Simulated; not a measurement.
**Geometry relaxation, with input and output: Cu (part 1 of 2)**

- system: Cu (P-1, 2 atoms in the cell)
- method: DFT r2SCAN, scalar-relativistic, plane waves, PAW, no spin polarisation

The structure derives from a Materials Project entry. It belongs to a series of runs on one base structure; here: atom 2 moved 1.20 A; relaxed back. Figures and captions count atoms from 1; the log counts them from 0 in places.

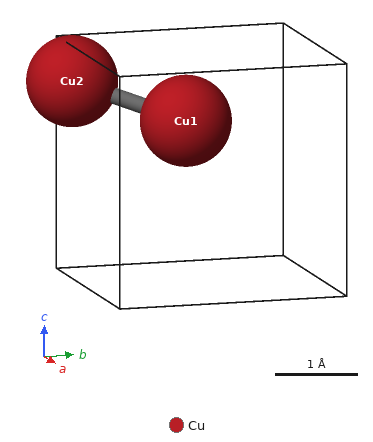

**Figure 1.** The structure as given in the input (ball-and-stick view of the cell of the calculation, seen slightly off an axis; atoms are numbered from 1 in the order of the input). Near neighbours in the crystal (not all of them lie inside the picture): Cu has 1 Cu at 1.52 Å.

### The input
```yaml
crystal:
  lattice:
    - [0.0, 0.0, -2.7386280485]
    - [0.0, -2.8953822153, 0.0]
    - [-2.8953822153, 0.0, 0.0]
  atoms:
    - { symbol: Cu, position: [0.3997448487, 0.4585855719, 0.6795423143] }
    - { symbol: Cu, position: [0.1002551513, 0.0414144281, -0.1795423143] }
basis:
  ecutwfc: 500
kpoints:
  mp_grid: { grid: [12, 12, 12] }
hamiltonian:
  xc: r2scan
scf:
  occupations: { method: gaussian, width: 0.15 }
output:
  forces: true
  stress: true
  eigenvalues: true
relax:
  adjacent_minimum: "off"
  f_tol: 0.01
  max_steps: 80
```

Launched with:
```bash
dft run input.yaml --threads 1 --pin off --max-ram 2560MiB --backend cpu --events-out ev --progress --plain --runs-dir out
```

### Output
```
Warning: output.stress: scf.convergence.dr2_threshold = 1e-7 eV (the SCF's general default) is looser than the 2e-10 eV advised for a printed stress (1e-10 eV for each atom of the cell: 2). What an SCF threshold leaves in a stress goes as its square root, and in the free energy as the threshold itself, and one threshold admits the most on a small cell: of the crystals measured, under no hybrid functional and no lock of the moments, on runs that ended without the residual-converged pass, on stresses that held no estimate of that error, the worst erred by over 100 MPa in a component at 1e-7 eV an atom and by under 5 at 1e-10. Every solve of this run answers to scf.convergence.dr2_threshold, and the tensor of one is reported: a single SCF on the reported geometry and on this run's grids (its basis.xc_grid and basis.ecutrho_ratio typed), with scf.convergence.dr2_threshold at 2e-10 eV or tighter, prints it and tightens no other solve. Else set scf.convergence.dr2_threshold to 2e-10 eV or tighter. The threshold is an SCF's pass mark: one that does not reach it within its budget of iterations ends unconverged, or closes short of it on a stop that the run arms, and scf.convergence.dr2_threshold's page says what that costs each kind of run
Engine: dft, x86_64-unknown-linux-gnu
Pseudopotentials: kind: paw
Pseudopotential: Cu, paw, valence charge 19, recommended cutoff 500 eV (meta_gga), Cu.paw
Functional definition: r2SCAN
  parameter k0 = 0.174
  parameter k1 = 0.065
  parameter a1 = 4.9479
  exchange = r2scan_x(k0 = k0, k1 = k1, a1 = a1)
  correlation = r2scan_c
Crystal: 2 atoms, lattice volume = 22.959 Å³
Basis set: ecut = 500 eV, 577 PW (Γ), exchange–correlation on 80×96×96 points (64 copies of the dense FFT grid, shifted against one another)
Bands: 23, of which v1, the nominal top of the filled ones, is band 19 counted from 1 (18 counted from 0)
Symmetry: 2 space group operations
Space group: P-1 (ITA 2), of the structure as read, at distance tolerance 2.8e-5 Å
k-points: 868 of 1728
Non-local potential: Cu, projectors of the file, l = 0: 3, l = 1: 2, l = 2: 3, l = 3: 1
PAW form: soft (Blöchl's): semilocal exchange-correlation on the pseudo side does not see the compensation charge
PAW frozen core: Cu, regenerated for the run's functional (the file was generated under x = pbe(κ = 0.804, μ = 0.2195149727645171), c = pbe(β = 0.06672455060314922))
PAW one-centre angular grid: Cu, 590 points (default); XC on 160 Gauss nodes
Initial density: superposition of atomic densities (neutral atoms: chi_scale 0, normalization atom), corrected by the library's trained network
Initial wavefunctions: pseudopotential atomic-orbital guess
Functional: x = r2scan, c = r2scan; τ floored in thin density (d = 2e-4 eV/Å³)
SCF iter   1: F=—  HF=-13252.768726 eV  |F-HF|=—  |Δ(HF+E_count)|=         —  Δρ=6.94e-2  dr2=5.68e-1  dr2_τ=2.85e-2  ethr=1.77e-3  ⟨swp⟩=5.3  Hψ=86539  notcnv=0
preconditioner: auto → none  [metal: Δε(μ)=0.005 eV  Ē_g=12.668 eV  σ=0.150 eV  W_gap=0.02  n_scr=6 (ndim 8)  ℏωp=36.3 eV  f_vac=0.010  D(μ)=0.53/eV (n_scr^D=0)  sad-step TF]
SCF iter   2: F=—  HF=-13252.733633 eV  |F-HF|=—  |Δ(HF+E_count)|=   3.51e-2  Δρ=1.75e-2  dr2=3.71e-2  dr2_τ=6.49e-3  ethr=1.50e-3  ⟨swp⟩=2.5  Hψ=40405  notcnv=0  defer=51
SCF iter   3: F=—  HF=-13252.702230 eV  |F-HF|=—  |Δ(HF+E_count)|=   3.14e-2  Δρ=1.27e-2  dr2=2.13e-2  dr2_τ=2.49e-4  ethr=9.75e-5  ⟨swp⟩=2.0  Hψ=40118  notcnv=0  defer=51
SCF iter   4: F=—  HF=-13252.699582 eV  |F-HF|=—  |Δ(HF+E_count)|=   2.65e-3  Δρ=2.18e-3  dr2=6.60e-4  dr2_τ=2.63e-5  ethr=5.60e-5  ⟨swp⟩=2.2  Hψ=28147  notcnv=0  defer=51
SCF iter   5: F=—  HF=-13252.699687 eV  |F-HF|=—  |Δ(HF+E_count)|=   1.05e-4  Δρ=1.47e-3  dr2=2.53e-4  dr2_τ=1.84e-6  ethr=1.74e-6  ⟨swp⟩=2.0  Hψ=29866  notcnv=0  defer=51
SCF iter   6: F=—  HF=-13252.699782 eV  |F-HF|=—  |Δ(HF+E_count)|=   9.45e-5  Δρ=2.29e-4  dr2=8.64e-6  dr2_τ=1.86e-7  ethr=6.67e-7  ⟨swp⟩=2.0  Hψ=29483  notcnv=0  defer=51
SCF iter   7: F=-13252.699782 eV  HF=-13252.699782 eV  |F-HF|=1.40e-8  |Δ(HF+E_count)|=   1.84e-7  Δρ=5.11e-5  dr2=3.69e-7  dr2_τ=4.81e-9  ethr=6.58e-9  ⟨swp⟩=6.2  Hψ=90941  notcnv=0
SCF 1 converged in 7 iterations: F = -13252.699782 eV  dr2 = 3.69e-7
  greatest PAW one-centre occupation: 1.002 electrons in one spin orbital (limit 2), on the Cu atom at site 1 (counted from 0), in its partial waves of l = 1
relax step   1: F+E_penalty+E_count = -13252.69978155 eV  Δ(F+E_penalty+E_count) = +0.000e0 eV  max|allowed force component| = 2.135e1 eV/Å  Δτ_max = 0.0000 Å  (7 SCF iters, dr2 threshold 2.50e-6 eV, accepted)
Initial density: handed on by an earlier stage of this run
Initial wavefunctions: those handed on with the density
iter 1 solved again at ethr=5.97e-4 eV; its pass at ethr=3.10e-3 eV (dr2=2.27e-1 eV) is discarded
SCF iter   1: F=—  HF=-13257.546232 eV  |F-HF|=—  |Δ(HF+E_count)|=         —  Δρ=4.61e-2  dr2=2.30e-1  dr2_τ=4.91e0  ethr=5.97e-4  ⟨swp⟩=1.0  Hψ=106055  notcnv=0  defer=2
preconditioner: auto → none  [metal: Δε(μ)=0.010 eV  Ē_g=11.578 eV  σ=0.150 eV  W_gap=0.04  n_scr=6 (ndim 8)  ℏωp=36.3 eV  f_vac=0.000  D(μ)=0.59/eV (n_scr^D=0)]
SCF iter   2: F=—  HF=-13259.047292 eV  |F-HF|=—  |Δ(HF+E_count)|=    1.50e0  Δρ=2.79e-2  dr2=1.49e-1  dr2_τ=1.56e-3  ethr=5.97e-4  ⟨swp⟩=2.5  Hψ=40810  notcnv=0  defer=2
SCF iter   3: F=—  HF=-13259.017041 eV  |F-HF|=—  |Δ(HF+E_count)|=   3.03e-2  Δρ=2.08e-2  dr2=5.16e-2  dr2_τ=5.97e-4  ethr=3.93e-4  ⟨swp⟩=2.1  Hψ=37382  notcnv=0  defer=24
SCF iter   4: F=—  HF=-13259.022708 eV  |F-HF|=—  |Δ(HF+E_count)|=   5.67e-3  Δρ=4.47e-3  dr2=3.67e-3  dr2_τ=3.36e-4  ethr=1.36e-4  ⟨swp⟩=2.0  Hψ=34150  notcnv=0  defer=59
SCF iter   5: F=—  HF=-13259.022207 eV  |F-HF|=—  |Δ(HF+E_count)|=   5.01e-4  Δρ=1.89e-3  dr2=7.60e-4  dr2_τ=1.34e-5  ethr=9.66e-6  ⟨swp⟩=3.0  Hψ=38101  notcnv=0  defer=59
SCF iter   6: F=—  HF=-13259.022339 eV  |F-HF|=—  |Δ(HF+E_count)|=   1.32e-4  Δρ=4.02e-4  dr2=3.64e-5  dr2_τ=8.43e-7  ethr=2.00e-6  ⟨swp⟩=2.4  Hψ=33262  notcnv=0  defer=59
SCF iter   7: F=—  HF=-13259.022345 eV  |F-HF|=—  |Δ(HF+E_count)|=   5.82e-6  Δρ=1.01e-4  dr2=1.79e-6  dr2_τ=3.76e-8  ethr=9.57e-8  ⟨swp⟩=6.8  Hψ=93959  notcnv=0
SCF iter   8: F=-13259.022346 eV  HF=-13259.022346 eV  |F-HF|=5.94e-9  |Δ(HF+E_count)|=   3.17e-7  Δρ=3.12e-5  dr2=1.46e-7  dr2_τ=1.42e-9  ethr=4.70e-9  ⟨swp⟩=5.0  Hψ=80177  notcnv=0
SCF 2 converged in 8 iterations: F = -13259.022346 eV  dr2 = 1.46e-7
  greatest PAW one-centre occupation: 1.000 electrons in one spin orbital (limit 2), on the Cu atom at site 1 (counted from 0), in its partial waves of l = 0
relax step   2: F+E_penalty+E_count = -13259.02234557 eV  Δ(F+E_penalty+E_count) = -6.323e0 eV  max|allowed force component| = 7.662e0 eV/Å  Δτ_max = 0.1880 Å  (8 SCF iters, dr2 threshold 1.00e-4 eV, accepted)
iter 1 solved again at ethr=3.09e-4 eV; its pass at ethr=3.10e-3 eV (dr2=1.17e-1 eV) is discarded
SCF iter   1: F=—  HF=-13260.071519 eV  |F-HF|=—  |Δ(HF+E_count)|=         —  Δρ=3.76e-2  dr2=1.19e-1  dr2_τ=5.16e0  ethr=3.09e-4  ⟨swp⟩=1.0  Hψ=106081  notcnv=0
preconditioner: auto → none  [metal: Δε(μ)=0.007 eV  Ē_g=11.355 eV  σ=0.150 eV  W_gap=0.03  n_scr=6 (ndim 8)  ℏωp=36.3 eV  f_vac=0.000  D(μ)=0.63/eV (n_scr^D=4)]
SCF iter   2: F=—  HF=-13261.592411 eV  |F-HF|=—  |Δ(HF+E_count)|=    1.52e0  Δρ=1.57e-2  dr2=5.62e-2  dr2_τ=1.41e-3  ethr=3.09e-4  ⟨swp⟩=2.4  Hψ=40864  notcnv=0  defer=2
SCF iter   3: F=—  HF=-13261.582399 eV  |F-HF|=—  |Δ(HF+E_count)|=   1.00e-2  Δρ=1.33e-2  dr2=2.06e-2  dr2_τ=2.45e-4  ethr=1.48e-4  ⟨swp⟩=2.4  Hψ=38712  notcnv=0  defer=63
SCF iter   4: F=—  HF=-13261.587750 eV  |F-HF|=—  |Δ(HF+E_count)|=   5.35e-3  Δρ=1.05e-2  dr2=1.50e-2  dr2_τ=2.04e-4  ethr=5.42e-5  ⟨swp⟩=2.0  Hψ=36086  notcnv=0  defer=68
SCF iter   5: F=—  HF=-13261.584635 eV  |F-HF|=—  |Δ(HF+E_count)|=   3.11e-3  Δρ=4.52e-3  dr2=3.24e-3  dr2_τ=4.03e-5  ethr=3.95e-5  ⟨swp⟩=1.7  Hψ=28259  notcnv=0  defer=74
SCF iter   6: F=—  HF=-13261.584180 eV  |F-HF|=—  |Δ(HF+E_count)|=   4.56e-4  Δρ=1.33e-3  dr2=2.91e-4  dr2_τ=2.60e-6  ethr=8.51e-6  ⟨swp⟩=2.7  Hψ=37618  notcnv=0  defer=75
SCF iter   7: F=—  HF=-13261.584137 eV  |F-HF|=—  |Δ(HF+E_count)|=   4.23e-5  Δρ=3.58e-4  dr2=2.04e-5  dr2_τ=8.56e-8  ethr=2.63e-7  ⟨swp⟩=4.8  Hψ=105121  notcnv=0
SCF iter   8: F=-13261.584134 eV  HF=-13261.584134 eV  |F-HF|=2.02e-7  |Δ(HF+E_count)|=   3.54e-6  Δρ=4.20e-5  dr2=3.26e-7  dr2_τ=3.46e-9  ethr=5.37e-8  ⟨swp⟩=6.0  Hψ=88258  notcnv=0
SCF 3 converged in 8 iterations: F = -13261.584134 eV  dr2 = 3.26e-7
relax step   3: F+E_penalty+E_count = -13261.58413354 eV  Δ(F+E_penalty+E_count) = -2.562e0 eV  max|allowed force component| = 3.150e0 eV/Å  Δτ_max = 0.1951 Å  (8 SCF iters, dr2 threshold 1.00e-4 eV, accepted)
iter 1 solved again at ethr=3.24e-4 eV; its pass at ethr=3.10e-3 eV (dr2=1.23e-1 eV) is discarded
SCF iter   1: F=—  HF=-13260.971538 eV  |F-HF|=—  |Δ(HF+E_count)|=         —  Δρ=3.85e-2  dr2=1.25e-1  dr2_τ=5.34e0  ethr=3.24e-4  ⟨swp⟩=1.0  Hψ=99443  notcnv=0  defer=15
preconditioner: auto → none  [metal: Δε(μ)=0.004 eV  Ē_g=11.321 eV  σ=0.150 eV  W_gap=0.01  n_scr=6 (ndim 8)  ℏωp=36.3 eV  f_vac=0.000  D(μ)=0.70/eV (n_scr^D=6)]
SCF iter   2: F=—  HF=-13262.403262 eV  |F-HF|=—  |Δ(HF+E_count)|=    1.43e0  Δρ=1.44e-2  dr2=3.93e-2  dr2_τ=2.07e-3  ethr=3.24e-4  ⟨swp⟩=2.4  Hψ=41434  notcnv=0  defer=16
SCF iter   3: F=—  HF=-13262.394646 eV  |F-HF|=—  |Δ(HF+E_count)|=   8.62e-3  Δρ=8.25e-3  dr2=6.89e-3  dr2_τ=1.27e-4  ethr=1.03e-4  ⟨swp⟩=2.2  Hψ=35391  notcnv=0  defer=95
SCF iter   4: F=—  HF=-13262.399733 eV  |F-HF|=—  |Δ(HF+E_count)|=   5.09e-3  Δρ=9.71e-3  dr2=1.26e-2  dr2_τ=7.23e-5  ethr=1.81e-5  ⟨swp⟩=2.0  Hψ=39680  notcnv=0  defer=97  recentre
SCF iter   5: F=—  HF=-13262.396318 eV  |F-HF|=—  |Δ(HF+E_count)|=   3.42e-3  Δρ=1.36e-3  dr2=2.79e-4  dr2_τ=4.87e-6  ethr=1.81e-5  ⟨swp⟩=2.1  Hψ=30885  notcnv=0  defer=102
SCF iter   6: F=—  HF=-13262.396688 eV  |F-HF|=—  |Δ(HF+E_count)|=   3.71e-4  Δρ=4.39e-4  dr2=1.98e-5  dr2_τ=8.25e-7  ethr=7.33e-7  ⟨swp⟩=2.1  Hψ=37413  notcnv=0  defer=103
SCF iter   7: F=—  HF=-13262.396707 eV  |F-HF|=—  |Δ(HF+E_count)|=   1.84e-5  Δρ=2.04e-4  dr2=6.88e-6  dr2_τ=7.17e-8  ethr=5.21e-8  ⟨swp⟩=6.7  Hψ=93141  notcnv=0
SCF iter   8: F=-13262.396705 eV  HF=-13262.396706 eV  |F-HF|=9.24e-7  |Δ(HF+E_count)|=   6.66e-7  Δρ=8.70e-5  dr2=1.48e-6  dr2_τ=8.64e-9  ethr=1.81e-8  ⟨swp⟩=5.0  Hψ=84008  notcnv=0
SCF 4 converged in 8 iterations: F = -13262.396705 eV  dr2 = 1.48e-6
relax step   4: F+E_penalty+E_count = -13262.39670521 eV  Δ(F+E_penalty+E_count) = -8.126e-1 eV  max|allowed force component| = 3.100e-1 eV/Å  Δτ_max = 0.2000 Å  (8 SCF iters, dr2 threshold 1.00e-4 eV, accepted)
SCF iter   1: F=—  HF=-13262.323350 eV  |F-HF|=—  |Δ(HF+E_count)|=         —  Δρ=6.75e-3  dr2=4.94e-3  dr2_τ=1.18e-1  ethr=6.92e-5  ⟨swp⟩=3.7  Hψ=58484  notcnv=0  defer=57
preconditioner: auto → none  [metal: Δε(μ)=0.000 eV  Ē_g=11.368 eV  σ=0.150 eV  W_gap=0.00  n_scr=6 (ndim 8)  ℏωp=36.3 eV  f_vac=0.000  D(μ)=0.67/eV (n_scr^D=6)]
SCF iter   2: F=—  HF=-13262.409325 eV  |F-HF|=—  |Δ(HF+E_count)|=   8.60e-2  Δρ=3.31e-3  dr2=2.75e-3  dr2_τ=1.43e-4  ethr=1.30e-5  ⟨swp⟩=2.0  Hψ=46618  notcnv=0  defer=105
SCF iter   3: F=—  HF=-13262.408555 eV  |F-HF|=—  |Δ(HF+E_count)|=   7.70e-4  Δρ=1.71e-3  dr2=6.18e-4  dr2_τ=6.64e-6  ethr=7.24e-6  ⟨swp⟩=2.7  Hψ=29370  notcnv=0  defer=105
SCF iter   4: F=—  HF=-13262.408715 eV  |F-HF|=—  |Δ(HF+E_count)|=   1.60e-4  Δρ=2.77e-3  dr2=9.45e-4  dr2_τ=7.04e-6  ethr=1.63e-6  ⟨swp⟩=2.0  Hψ=34291  notcnv=0  defer=105
SCF iter   5: F=—  HF=-13262.408481 eV  |F-HF|=—  |Δ(HF+E_count)|=   2.34e-4  Δρ=2.46e-4  dr2=1.97e-5  dr2_τ=3.83e-7  ethr=1.63e-6  ⟨swp⟩=2.0  Hψ=28931  notcnv=0  defer=105
SCF iter   6: F=-13262.408482 eV  HF=-13262.408482 eV  |F-HF|=1.97e-7  |Δ(HF+E_count)|=   2.09e-7  Δρ=3.29e-5  dr2=1.27e-7  dr2_τ=8.83e-9  ethr=1.58e-8  ⟨swp⟩=6.4  Hψ=90656  notcnv=0
SCF 5 converged in 6 iterations: F = -13262.408482 eV  dr2 = 1.27e-7
relax step   5: F+E_penalty+E_count = -13262.40848181 eV  Δ(F+E_penalty+E_count) = -1.178e-2 eV  max|allowed force component| = 1.105e-2 eV/Å  Δτ_max = 0.0290 Å  (6 SCF iters, dr2 threshold 6.01e-6 eV, accepted)
iter 1 solved again at ethr=3.34e-10 eV; its pass at ethr=3.10e-3 eV (dr2=1.27e-7 eV) is discarded
```

The r2SCAN relaxation behind this (2 atoms in its input) took 5.1 min of wall time on one thread of Intel Xeon Platinum 8488C (Sapphire Rapids), with a peak memory of 0.82 GiB. The host was shared, so the time is rough. The program was a development build.
